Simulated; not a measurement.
Single-point calculation, with input and output: Si₆N (part 1 of 3)

Si₆N (slab, 7 atoms in the cell), computed with DFT, LDA, plane waves, PAW, spin-polarised.

The structure derives from a Materials Project entry. Figures and captions count atoms from 1; the log counts them from 0 in places.

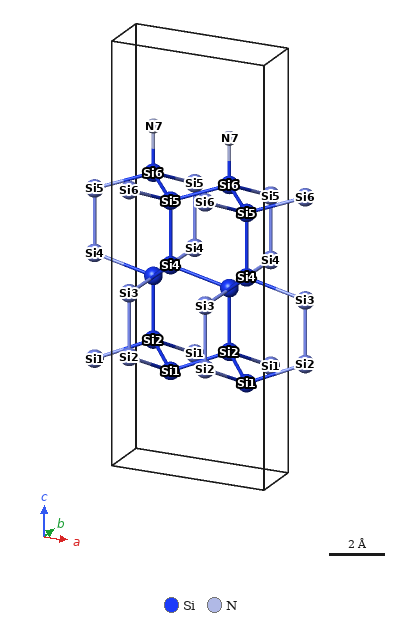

*The input geometry (ball-and-stick view of the 2 × 1 repeat of the cell, with the vacuum cut short, seen slightly off an axis; neighbours outside the cell are drawn fainter; atoms are numbered from 1 in the order of the input).*

Input
```yaml
crystal:
  lattice:
    - [3.8019755009, 0.0, 0.0]
    - [-1.9009877505, 3.2926073684, 0.0]
    - [0.0, 0.0, 22.4526205295]
  atoms:
    - { symbol: Si, position: [0.6666666667, 0.3333333333, 0.1781529241] }
    - { symbol: Si, position: [0.3333333333, 0.6666666667, 0.2134649663] }
    - { symbol: Si, position: [0.3333333333, 0.6666666667, 0.3182060687] }
    - { symbol: Si, position: [0.6666666667, 0.3333333333, 0.3520754813] }
    - { symbol: Si, position: [0.6666666667, 0.3333333333, 0.4580755784] }
    - { symbol: Si, position: [0.3333333333, 0.6666666667, 0.4878103433] }
    - { symbol: "N", position: [0.3333333333, 0.6666666667, 0.5645826975], spin: 3.0 }
basis:
  ecutwfc: 420
kpoints:
  mp_grid: { grid: [4, 4, 1] }
hamiltonian:
  xc: lda
scf:
  occupations: { method: gaussian, width: 0.05 }
  initial_density: { chi_scale: 0.3 }
output:
  forces: true
  eigenvalues: true
magnetization:
  spin_polarized: true
efield:
  axis: 3
  dipole_correction: true
  ramp_width: 0.04
```

Machine: 1 thread of AMD EPYC (Zen 5), 32 GiB of memory available, shared host.

Launch command:
```bash
dft run input.yaml --threads 1 --pin off --max-ram 3072MiB --backend cpu --events-out ev --progress --plain --runs-dir out
```

What the program printed
```
Engine: dft, x86_64-unknown-linux-gnu
Pseudopotentials: kind: paw
Pseudopotential: Si, paw, valence charge 4, recommended cutoff 420 eV (normal), Si.paw
Pseudopotential: N, paw, valence charge 5, recommended cutoff 420 eV (normal), N.paw
Functional definition: SPW92
  exchange = slater_x
  correlation = pw_c
Crystal: 7 atoms, lattice volume = 281.071 Å³
Basis set: ecut = 420 eV, 5475 PW (Γ)
Bands: 23, of which v1, the nominal top of the filled ones, is band 15 counted from 1 (14 counted from 0)
Symmetry: 6 space group operations
k-points: 4 of 16 (time reversal used)
Non-local potential: Si, projectors of the file, l = 0: 2, l = 1: 2, l = 2: 2
Non-local potential: N, projectors of the file, l = 0: 2, l = 1: 2, l = 2: 1
PAW form: soft (Blöchl's): semilocal exchange-correlation on the pseudo side does not see the compensation charge
PAW frozen core: Si, regenerated for the run's functional, and the local potential with it (the file was generated under x = pbe(κ = 0.804, μ = 0.2195149727645171), c = pbe(β = 0.06672455060314922))
PAW frozen core: N, regenerated for the run's functional, and the local potential with it (the file was generated under x = pbe(κ = 0.804, μ = 0.2195149727645171), c = pbe(β = 0.06672455060314922))
PAW one-centre angular grid: Si, 110 points (default); XC on 64 Gauss nodes
PAW one-centre angular grid: N, 110 points (default); XC on 64 Gauss nodes
Initial density: superposition of atomic densities (chi_scale 0.3, normalization cell, long waves kept whole (reshape's long-wave potential 11.38 eV rms))
Starting moments: Σ|m| = 3 μB on 1 of 7 sites
Initial wavefunctions: pseudopotential atomic-orbital guess
Functional: x = slater, c = lda
```

The run behind this (7 atoms in its input) took 40 s of wall time on one thread of AMD EPYC 9R45 (Zen 5). The machine was shared with other jobs. The program was a development build.
